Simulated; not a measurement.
## Magnetic state of Gd2CuO4 from several starts

Does Gd2CuO4 prefer parallel or opposed moments?

Program: an electronic-structure code. Level of theory: LDA with U = 6 eV on Cu d and U = 6 eV on Gd f; plane-wave spin-polarised DFT, collinear, default PAW files, self-consistent single point. Results are calculated unless marked as measured.

## Step 1: Starting point

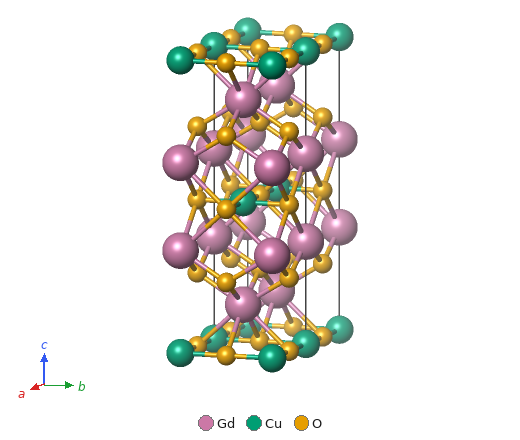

The cell as given, slightly off an axis (gadolinium pink, copper teal, oxygen orange). 2×1×1 cells are drawn. This picture shows the conventional cell, with its axes. Some periodic images of atoms are drawn too.

## Step 2: Run 1 (ferro +++)

The density is converged from the given moments; the state reached depends on that start.

All moments start parallel, the simplest order.

Contents of input.yaml:

```yaml
crystal:
  lattice:
    - [-1.945, 1.945, 5.9]
    - [1.945, -1.945, 5.9]
    - [1.945, 1.945, -5.9]
  atoms:
    - { symbol: Gd, position: [0.35, 0.35, 0.0], spin: 7.0 }
    - { symbol: Gd, position: [0.65, 0.65, 0.0], spin: 7.0 }
    - { symbol: Cu, position: [0.0, 0.0, 0.0], spin: 1.0 }
    - { symbol: O, position: [0.75, 0.25, 0.5] }
    - { symbol: O, position: [0.25, 0.75, 0.5] }
    - { symbol: O, position: [0.5, 0.0, 0.5] }
    - { symbol: O, position: [0.0, 0.5, 0.5] }
magnetization:
  spin_polarized: true
kpoints:
  mp_grid: { grid: [10, 10, 10] }
hamiltonian:
  xc: lda
  hubbard:
    sites:
      - { species: Cu, l: d, u_eff: 6.0 }
      - { species: Gd, l: f, u_eff: 6.0 }
    projectors: ortho-atomic
scf:
  occupations: { method: fermi_dirac, width: 0.05 }
checkpoint:
  write: ground.run
  compress: false
  write_wavefunctions: false
  write_every: 100000
```

Launch:

```console
$ dft run input.yaml --threads 4 --pin off --max-ram 8192MiB --backend cpu --events-out ev --progress --plain --runs-dir out
```

Numbers of over 12 decimals in the logs are rounded to 6 here.

Output:

```text
basis.fft_grid_basis auto: the FFT boxes are laid along the combinations [[1, 0, 1], [0, 1, 1], [0, 0, 1]] of the cell's own vectors, 3.890, 3.890 and 6.510 Å long. The dense box has 27×27×45 points. Along the cell's own vectors, as sized, it would have 45×45×45, 2.78 times as many. Of the 16 symmetry operations that the crystal satisfies within crystal.symmetry.tolerance (time reversal apart; of a slab, those that k [...]
Engine: dft, aarch64-unknown-linux-gnu
Pseudopotentials: kind: paw
Pseudopotential: Gd, paw, valence charge 18, recommended cutoff 420 eV (normal), Gd.paw
Pseudopotential: Cu, paw, valence charge 19, recommended cutoff 420 eV (normal), Cu.paw
Pseudopotential: O, paw, valence charge 6, recommended cutoff 420 eV (normal), O.paw
Functional definition: SPW92
  exchange = slater_x
  correlation = pw_c
Crystal: 7 atoms, lattice volume = 89.279 Å³
Basis set: ecut = 420 eV, 1767 PW (Γ), FFT grids on a1+a3, a2+a3, a3
Bands: 57, of which v1, the nominal top of the filled ones, is band 40 counted from 1 (39 counted from 0)
Symmetry: 16 space group operations
Space group: I4/mmm (ITA 139), of the structure as read, at distance tolerance 4.5e-5 Å
Magnetic group: BNS 139.531 (UNI 1191), of the structure as read, at distance tolerance 4.5e-5 Å
k-points: 102 of 1000
Non-local potential: Gd, projectors of the file, l = 0: 3, l = 1: 2, l = 2: 2, l = 3: 3
Non-local potential: Cu, projectors of the file, l = 0: 3, l = 1: 2, l = 2: 3, l = 3: 1
Non-local potential: O, projectors of the file, l = 0: 2, l = 1: 2, l = 2: 1
PAW form: soft (Blöchl's): semilocal exchange-correlation on the pseudo side does not see the compensation charge
PAW frozen core: Gd, regenerated for the run's functional, and the local potential with it (the file was generated under x = pbe(κ = 0.804, μ = 0.219515), c = pbe(β = 0.066725))
PAW frozen core: Cu, regenerated for the run's functional, and the local potential with it (the file was generated under x = pbe(κ = 0.804, μ = 0.219515), c = pbe(β = 0.066725))
PAW frozen core: O, regenerated for the run's functional, and the local potential with it (the file was generated under x = pbe(κ = 0.804, μ = 0.219515), c = pbe(β = 0.066725))
PAW one-centre angular grid: Gd, 590 points (default); XC on 64 Gauss nodes
PAW one-centre angular grid: Cu, 590 points (default); XC on 64 Gauss nodes
PAW one-centre angular grid: O, 110 points (default); XC on 64 Gauss nodes
Initial density: superposition of atomic densities (chi_scale 0.1, normalization cell, long waves kept (reshape's long-wave potential 0.03 eV rms))
Starting moments: Σ|m| = 15 μB on 3 of 7 sites
Initial wavefunctions: pseudopotential atomic-orbital guess
Functional: x = slater, c = lda
SCF iter   1: F=—  HF=-27039.134580 eV  |F-HF|=—  |Δ(HF+E_count)|=         —  Δρ=6.76e-2 (↑6.76e-2 ↓6.65e-2)  dr2=1.48e1  dr2_m=6.38e-1  M=14.025 μB ∫|m|=14.104 μB  β_m=0.30  ethr=3.10e-3  ⟨swp⟩=5.9  Hψ=37951  notcnv=0  defer=26
Mixer restart at iter 1: flushing history
preconditioner: auto → Kerker (q_TF=auto, 2.673 Å⁻¹)  [metal: Δε(μ)=0.002 eV  Ē_g=12.998 eV  σ=0.050 eV  W_gap=0.01  n_scr=32 (ndim 8)  ℏωp=32.2 eV  f_vac=0.000  D(μ)=3.23/eV (n_scr^D=32)]
spin=Collinear: Kerker preconditioning applied to the charge; magnetization (m = ρ↑ − ρ↓) channel mixes plain (no charge-response kernel on spin).
SCF iter   2: F=—  HF=-27037.517011 eV  |F-HF|=—  |Δ(HF+E_count)|=    1.62e0  Δρ=3.56e-2 (↑3.56e-2 ↓3.24e-2)  dr2=3.25e0  dr2_m=4.53e-1  M=14.095 μB ∫|m|=14.132 μB  β_m=0.40  ethr=3.10e-3  ⟨swp⟩=2.9  Hψ=23867  notcnv=0  defer=722
SCF iter   3: F=—  HF=-27037.674727 eV  |F-HF|=—  |Δ(HF+E_count)|=   1.58e-1  Δρ=2.75e-2 (↑2.44e-2 ↓2.75e-2)  dr2=2.38e0  dr2_m=1.56e-1  M=14.104 μB ∫|m|=14.188 μB  β_m=0.44  ethr=3.10e-3  ⟨swp⟩=2.4  Hψ=18977  notcnv=0  defer=737
SCF iter   4: F=—  HF=-27037.677759 eV  |F-HF|=—  |Δ(HF+E_count)|=   3.03e-3  Δρ=9.29e-3 (↑8.94e-3 ↓9.29e-3)  dr2=6.43e-1  dr2_m=1.16e-2  M=14.075 μB ∫|m|=14.200 μB  β_m=0.48  ethr=3.02e-3  ⟨swp⟩=2.4  Hψ=18830  notcnv=0  defer=733
SCF iter   5: F=—  HF=-27037.583292 eV  |F-HF|=—  |Δ(HF+E_count)|=   9.45e-2  Δρ=6.15e-3 (↑5.91e-3 ↓6.15e-3)  dr2=2.48e-1  dr2_m=6.36e-3  M=14.054 μB ∫|m|=14.208 μB  β_m=0.74  ethr=8.13e-4  ⟨swp⟩=2.9  Hψ=18742  notcnv=0  defer=1016
SCF iter   6: F=—  HF=-27037.556540 eV  |F-HF|=—  |Δ(HF+E_count)|=   2.68e-2  Δρ=3.60e-3 (↑2.90e-3 ↓3.60e-3)  dr2=1.09e-1  dr2_m=1.27e-3  M=14.033 μB ∫|m|=14.208 μB  β_m=0.74  ethr=3.14e-4  ⟨swp⟩=2.7  Hψ=14505  notcnv=0  defer=1018
SCF iter   7: F=—  HF=-27037.516764 eV  |F-HF|=—  |Δ(HF+E_count)|=   3.98e-2  Δρ=1.52e-3 (↑1.52e-3 ↓1.08e-3)  dr2=9.72e-3  dr2_m=3.06e-4  M=14.000 μB ∫|m|=14.209 μB  β_m=0.87  ethr=1.38e-4  ⟨swp⟩=3.1  Hψ=21640  notcnv=0  defer=1005
SCF iter   8: F=—  HF=-27037.517536 eV  |F-HF|=—  |Δ(HF+E_count)|=   7.72e-4  Δρ=1.63e-3 (↑1.63e-3 ↓1.34e-3)  dr2=9.29e-3  dr2_m=1.06e-4  M=13.998 μB ∫|m|=14.206 μB  β_m=0.94  ethr=1.23e-5  ⟨swp⟩=2.1  Hψ=18822  notcnv=0  defer=1005
SCF iter   9: F=—  HF=-27037.516101 eV  |F-HF|=—  |Δ(HF+E_count)|=   1.43e-3  Δρ=7.79e-4 (↑7.79e-4 ↓6.18e-4)  dr2=1.46e-3  dr2_m=3.53e-5  M=13.982 μB ∫|m|=14.203 μB  β_m=0.79  ethr=1.18e-5  ⟨swp⟩=2.0  Hψ=15301  notcnv=0  defer=1005
SCF iter  10: F=—  HF=-27037.516026 eV  |F-HF|=—  |Δ(HF+E_count)|=   7.55e-5  Δρ=4.54e-4 (↑4.38e-4 ↓4.54e-4)  dr2=5.45e-4  dr2_m=1.36e-5  M=13.982 μB ∫|m|=14.203 μB  β_m=0.66  ethr=1.84e-6  ⟨swp⟩=2.2  Hψ=20227  notcnv=0  defer=1005
SCF iter  11: F=—  HF=-27037.515896 eV  |F-HF|=—  |Δ(HF+E_count)|=   1.29e-4  Δρ=1.72e-4 (↑1.61e-4 ↓1.72e-4)  dr2=1.16e-4  dr2_m=5.70e-7  M=13.981 μB ∫|m|=14.203 μB  β_m=0.83  ethr=6.90e-7  ⟨swp⟩=2.0  Hψ=18173  notcnv=0  defer=1005
SCF iter  12: F=—  HF=-27037.515895 eV  |F-HF|=—  |Δ(HF+E_count)|=   1.80e-6  Δρ=9.71e-5 (↑9.71e-5 ↓9.32e-5)  dr2=2.84e-5  dr2_m=1.86e-7  M=13.980 μB ∫|m|=14.204 μB  β_m=0.75  ethr=1.47e-7  ⟨swp⟩=2.1  Hψ=16939  notcnv=0  defer=1005
SCF iter  13: F=—  HF=-27037.515890 eV  |F-HF|=—  |Δ(HF+E_count)|=   4.44e-6  Δρ=3.07e-5 (↑2.91e-5 ↓3.07e-5)  dr2=6.27e-6  dr2_m=5.88e-8  M=13.980 μB ∫|m|=14.204 μB  β_m=0.84  ethr=3.59e-8  ⟨swp⟩=2.0  Hψ=17326  notcnv=0  defer=1005
SCF iter  14: F=—  HF=-27037.515890 eV  |F-HF|=—  |Δ(HF+E_count)|=   2.38e-7  Δρ=5.06e-5 (↑5.06e-5 ↓4.90e-5)  dr2=6.07e-6  dr2_m=1.83e-8  M=13.980 μB ∫|m|=14.204 μB  β_m=0.69  ethr=7.94e-9  ⟨swp⟩=2.0  Hψ=19411  notcnv=0  defer=1005
SCF iter  15: F=—  HF=-27037.515889 eV  |F-HF|=—  |Δ(HF+E_count)|=   1.28e-6  Δρ=9.59e-6 (↑9.59e-6 ↓6.75e-6)  dr2=3.14e-7  dr2_m=1.10e-8  M=13.980 μB ∫|m|=14.204 μB  β_m=0.70  ethr=7.69e-9  ⟨swp⟩=2.0  Hψ=19058  notcnv=0  defer=1005
SCF iter  16: F=-27037.515889 eV  HF=-27037.515889 eV  |F-HF|=1.61e-8  |Δ(HF+E_count)|=   8.13e-8  Δρ=4.21e-6 (↑4.21e-6 ↓2.22e-6)  dr2=3.02e-8  dr2_m=2.57e-9  M=13.980 μB ∫|m|=14.204 μB  ethr=1.27e-10  ⟨swp⟩=2.0  Hψ=34488  notcnv=0
SCF 1 converged in 16 iterations: F = -27037.515889 eV  dr2 = 3.02e-8
  greatest PAW one-centre occupation: 1.000 electrons in one spin orbital (limit 2), on the Cu atom at site 2 (counted from 0), in its partial waves of l = 0
SCF converged after 16 iterations
Magnetization: 13.9800 μB (46.4900 up, 32.5100 down)
Absolute magnetization: 14.2045 μB (∫|ρ↑−ρ↓|, with the PAW one-centre terms)
Spin contamination: 0.0414 ħ² per cell (⟨S²⟩ above its minimum at these occupations)
Per-site moments (μB) at R_I (Å): [(6.837574, 0.938419), (6.837574, 0.938419), (-0.000748854, 0.802313), (-0.034123, 0.938419), (-0.034123, 0.938419), (-0.017210, 0.802313), (-0.017210, 0.802313)]
Free energy (F): -27037.515889 eV
Harris-Foulkes:  -27037.515889 eV  (|F-HF|=1.61e-8)
Internal energy: -27037.508656 eV  (E = F + TS)
E sigma→0 (E₀):  -27037.512272 eV
Entropy (-TS):   -0.007233 eV (-1.033 meV/atom)
Fermi energy:    11.718725 eV
--- Per-component energies (eV) ---
  E_band       = -386.089732
  E_kinetic    = 1808.130610
  E_local      = -9702.180840  (includes V_loc(G=0)·N_el)
  E_nonlocal   = 1185.207547
  E_hartree    = 4104.182629
  E_xc         = -845.730727
  E_vxc        = -998.505617  (∫ρ·V_xc dr)
  E_hubbard    = 1.585112  (on-site DFT+U / exact-exchange correction)
  E_vhub       = -67.837611  (the Hubbard potential's part of the band-sum identity)
  E_paw        = -14673.715204  (= ΣΔE_a)
  E_vpaw       = -819.277357  (= ΣTr[D̂ρ^β])
  E_aug_tail   = 0.010245  (compensation charges beyond the density's cutoff)
  E_ewald      = -8918.393441
  E_core_change = 3.395412  (= ΣΔE_core)
  E_smearing   = -0.007233  (= −TS)
  E_closure    = -0.000000  (closes the sum)
  Σ components = -27037.515889   (vs F -27037.515889, Δ=0.00e0)
Occupation matrices written to <dir>
```

Run time: 47 s. Hardware: 4 threads of Arm Neoverse N1, shared host; peak memory 1.1 GiB; 3 min of CPU time.

Site moment by atom:

| atom | site moment (μB) |
| --- | --- |
| Gd1 | 6.84 |
| Gd2 | 6.84 |
| Cu3 | 0.00 |
| O4 | -0.03 |
| O5 | -0.03 |
| O6 | -0.02 |
| O7 | -0.02 |

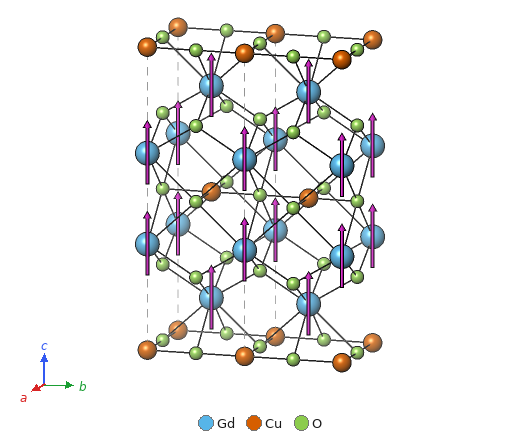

Site moment as arrows, the longest 6.84 μB. Up and down stand for the sign. Arrows give size and sign along the axis of quantisation, drawn up and down the page. 1×2×1 conventional cells are drawn. Some periodic images of atoms are drawn too.

The run ends ferromagnetic, with moments up to 6.84 μB; some typed moments fell under 0.15 μB.

## Step 3: Order 2, typed as ferri ++−

Now an order with opposed moments, at the same cutoff and smearing.

The shells start from the occupation matrices of the lowest run so far, in the hope that the orders share one orbital state.

Contents of input.yaml:

```yaml
crystal:
  lattice:
    - [-1.945, 1.945, 5.9]
    - [1.945, -1.945, 5.9]
    - [1.945, 1.945, -5.9]
  atoms:
    - { symbol: Gd, position: [0.35, 0.35, 0.0], spin: 7.0 }
    - { symbol: Gd, position: [0.65, 0.65, 0.0], spin: 7.0 }
    - { symbol: Cu, position: [0.0, 0.0, 0.0], spin: -1.0 }
    - { symbol: O, position: [0.75, 0.25, 0.5] }
    - { symbol: O, position: [0.25, 0.75, 0.5] }
    - { symbol: O, position: [0.5, 0.0, 0.5] }
    - { symbol: O, position: [0.0, 0.5, 0.5] }
magnetization:
  spin_polarized: true
kpoints:
  mp_grid: { grid: [10, 10, 10] }
hamiltonian:
  xc: lda
  hubbard:
    occupation_matrices:
      a0_more:
        matrix:
          - [0.998, 0.0, 0.0, 0.0, 0.0, 0.0, 0.0]
          - [0.0, 0.998, 0.0, 0.0, 0.0, 0.0, 0.0]
          - [0.0, 0.0, 0.998, 0.0, 0.0, 0.0, 0.0]
          - [0.0, 0.0, 0.0, 0.998, 0.0, 0.0, 0.0]
          - [0.0, 0.0, 0.0, 0.0, 0.998, 0.0, 0.0]
          - [0.0, 0.0, 0.0, 0.0, 0.0, 0.998, 0.0]
          - [0.0, 0.0, 0.0, 0.0, 0.0, 0.0, 0.998]
      a0_less:
        matrix:
          - [0.0067, 0.0, 0.0, 0.0, 0.0, 0.0, 0.0]
          - [0.0, 0.0071, 0.0, 0.0, 0.0, 0.0002, 0.0]
          - [0.0, 0.0, 0.0071, 0.0, 0.0, 0.0, -0.0002]
          - [0.0, 0.0, 0.0, 0.0234, 0.0, 0.0, 0.0]
          - [0.0, 0.0, 0.0, 0.0, 0.0054, 0.0, 0.0]
          - [0.0, 0.0002, 0.0, 0.0, 0.0, 0.009, 0.0]
          - [0.0, 0.0, -0.0002, 0.0, 0.0, 0.0, 0.009]
      a1_more:
        matrix:
          - [0.998, 0.0, 0.0, 0.0, 0.0, 0.0, 0.0]
          - [0.0, 0.998, 0.0, 0.0, 0.0, 0.0, 0.0]
          - [0.0, 0.0, 0.998, 0.0, 0.0, 0.0, 0.0]
          - [0.0, 0.0, 0.0, 0.998, 0.0, 0.0, 0.0]
          - [0.0, 0.0, 0.0, 0.0, 0.998, 0.0, 0.0]
          - [0.0, 0.0, 0.0, 0.0, 0.0, 0.998, 0.0]
          - [0.0, 0.0, 0.0, 0.0, 0.0, 0.0, 0.998]
      a1_less:
        matrix:
          - [0.0067, 0.0, 0.0, 0.0, 0.0, 0.0, 0.0]
          - [0.0, 0.0071, 0.0, 0.0, 0.0, 0.0002, 0.0]
          - [0.0, 0.0, 0.0071, 0.0, 0.0, 0.0, -0.0002]
          - [0.0, 0.0, 0.0, 0.0234, 0.0, 0.0, 0.0]
          - [0.0, 0.0, 0.0, 0.0, 0.0054, 0.0, 0.0]
          - [0.0, 0.0002, 0.0, 0.0, 0.0, 0.009, 0.0]
          - [0.0, 0.0, -0.0002, 0.0, 0.0, 0.0, 0.009]
      a2_more:
        matrix:
          - [0.9739, 0.0, 0.0, 0.0, 0.0]
          - [0.0, 0.9955, 0.0, 0.0, 0.0]
          - [0.0, 0.0, 0.9955, 0.0, 0.0]
          - [0.0, 0.0, 0.0, 0.8132, 0.0]
          - [0.0, 0.0, 0.0, 0.0, 0.9967]
      a2_less:
        matrix:
          - [0.9739, 0.0, 0.0, 0.0, 0.0]
          - [0.0, 0.9955, 0.0, 0.0, 0.0]
          - [0.0, 0.0, 0.9955, 0.0, 0.0]
          - [0.0, 0.0, 0.0, 0.8129, 0.0]
          - [0.0, 0.0, 0.0, 0.0, 0.9967]
    sites:
      - { site: 0, l: f, u_eff: 6.0, starting_ns: [{ spin: up, occupation_matrix: a0_more }, { spin: down, occupation_matrix: a0_less }] }
      - { site: 1, l: f, u_eff: 6.0, starting_ns: [{ spin: up, occupation_matrix: a1_more }, { spin: down, occupation_matrix: a1_less }] }
      - { site: 2, l: d, u_eff: 6.0, starting_ns: [{ spin: up, occupation_matrix: a2_less }, { spin: down, occupation_matrix: a2_more }] }
    projectors: ortho-atomic
scf:
  occupations: { method: fermi_dirac, width: 0.05 }
  lower_state_search: "off"
checkpoint:
  write: ground.run
  compress: false
  write_wavefunctions: false
  write_every: 100000
```

Output:

```text
[...]
Crystal: 7 atoms, lattice volume = 89.279 Å³
Basis set: ecut = 420 eV, 1767 PW (Γ), FFT grids on a1+a3, a2+a3, a3
Bands: 57, of which v1, the nominal top of the filled ones, is band 40 counted from 1 (39 counted from 0)
Symmetry: 16 space group operations
[...]
k-points: 102 of 1000
[...]
Starting moments: Σ|m| = 15 μB on 3 of 7 sites
[...]
SCF iter   1: F=—  HF=-27039.521757 eV  |F-HF|=—  |Δ(HF+E_count)|=         —  Δρ=9.23e-2 (↑5.91e-2 ↓9.23e-2)  dr2=1.40e1  dr2_m=1.86e0  M=13.609 μB ∫|m|=14.197 μB  β_m=0.30  ethr=3.10e-3  ⟨swp⟩=5.8  Hψ=37402  notcnv=0  defer=213
[...]
SCF iter   8: F=—  HF=-27037.500046 eV  |F-HF|=—  |Δ(HF+E_count)|=   3.85e-3  Δρ=9.29e-3 (↑7.64e-3 ↓9.29e-3)  dr2=9.53e-3  dr2_m=5.50e-2  M=13.923 μB ∫|m|=14.256 μB  β_m=0.30  ethr=2.35e-5  ⟨swp⟩=2.1  Hψ=18462  notcnv=0  defer=1075
[...]
spin-set hold released at iteration 8 (site moments contracting): the magnetisation degrees of freedom join the quasi-Newton model from the next iteration; the mixer history was flushed
SCF iter   9: F=—  HF=-27037.507313 eV  |F-HF|=—  |Δ(HF+E_count)|=   7.27e-3  Δρ=6.90e-3 (↑5.59e-3 ↓6.90e-3)  dr2=6.72e-3  dr2_m=2.99e-2  M=13.928 μB ∫|m|=14.253 μB  β_m=0.65  ethr=1.21e-5  ⟨swp⟩=1.8  Hψ=11973  notcnv=0  defer=1074
[...]
SCF iter  19: F=-27037.515889 eV  HF=-27037.515889 eV  |F-HF|=1.01e-7  |Δ(HF+E_count)|=   4.91e-8  Δρ=4.87e-6 (↑4.87e-6 ↓3.48e-6)  dr2=6.62e-8  dr2_m=1.44e-9  M=13.980 μB ∫|m|=14.204 μB  ethr=1.27e-10  ⟨swp⟩=3.0  Hψ=27165  notcnv=0
SCF 1 converged in 19 iterations: F = -27037.515889 eV  dr2 = 6.62e-8
[...]
SCF converged after 19 iterations
Magnetization: 13.9800 μB (46.4900 up, 32.5100 down)
Absolute magnetization: 14.2045 μB (∫|ρ↑−ρ↓|, with the PAW one-centre terms)
[...]
Per-site moments (μB) at R_I (Å): [(6.837581, 0.938419), (6.837581, 0.938419), (-0.000706214, 0.802313), (-0.034128, 0.938419), (-0.034128, 0.938419), (-0.017209, 0.802313), (-0.017209, 0.802313)]
Free energy (F): -27037.515889 eV
[...]
Internal energy: -27037.508654 eV  (E = F + TS)
E sigma→0 (E₀):  -27037.512271 eV
Entropy (-TS):   -0.007235 eV (-1.034 meV/atom)
Fermi energy:    11.718570 eV
[...]
--- Specified on-site occupations, and those of the state reported ---
  electrons in the specified blocks: 23.6567 specified, 23.6693 found
  site 0 (l=f) ↑: largest change of an orbital's occupation 0.0012; electrons 6.9860 specified, 6.9922 found; spectral distance 0.0024
[...]
site 0 (l=f) ↓: largest change of an orbital's occupation 0.0000; electrons 0.0677 specified, 0.0677 found; spectral distance 0.0001
[...]
site 2 (l=d) ↑: largest change of an orbital's occupation 0.0000; electrons 4.7745 specified, 4.7745 found; spectral distance 0.0001
  site 2 (l=d) ↓: largest change of an orbital's occupation 0.0000; electrons 4.7748 specified, 4.7749 found; spectral distance 0.0001
Occupation matrices written to <dir>
```

Wall time 45 s (4 threads); peak memory 1.1 GiB.

Site moment by atom:

| atom | site moment (μB) |
| --- | --- |
| Gd1 | 6.84 |
| Gd2 | 6.84 |
| Cu3 | 0.00 |
| O4 | -0.03 |
| O5 | -0.03 |
| O6 | -0.02 |
| O7 | -0.02 |

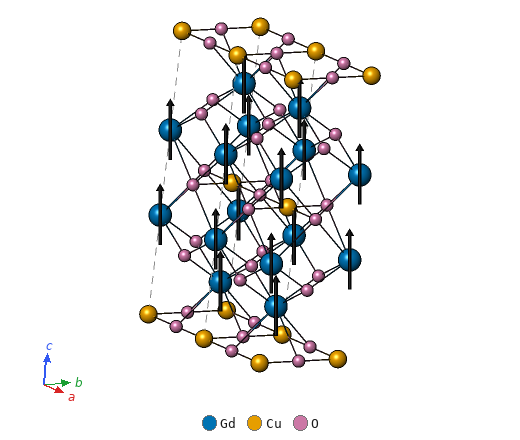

Site moment as arrows, the longest 6.84 μB. Up and down stand for the sign. Arrows give size and sign along the axis of quantisation, drawn up and down the page. 2×1×1 conventional cells are drawn. Some periodic images of atoms are drawn too.

The run ends ferromagnetic, with moments up to 6.84 μB; some typed moments fell under 0.15 μB.

(Continued in part 2 of 3.)

[Logs and program files are shortened in this print: banners, set-up blocks, solver, clock and traceback lines can be left out without a mark of their own.]

[Logs are printed without paths, hosts, clocks, repeated set-up lines and the standing remarks that a program may print on its own settings, such as how far it seeks lower states.]

[Hosts, paths, dates, database ids (printed as entryN), source tags and the programs' standing remarks are cut or masked in the printed files.]

[Where a cell is said to come from a database of computed structures, the database is the Materials Project.]
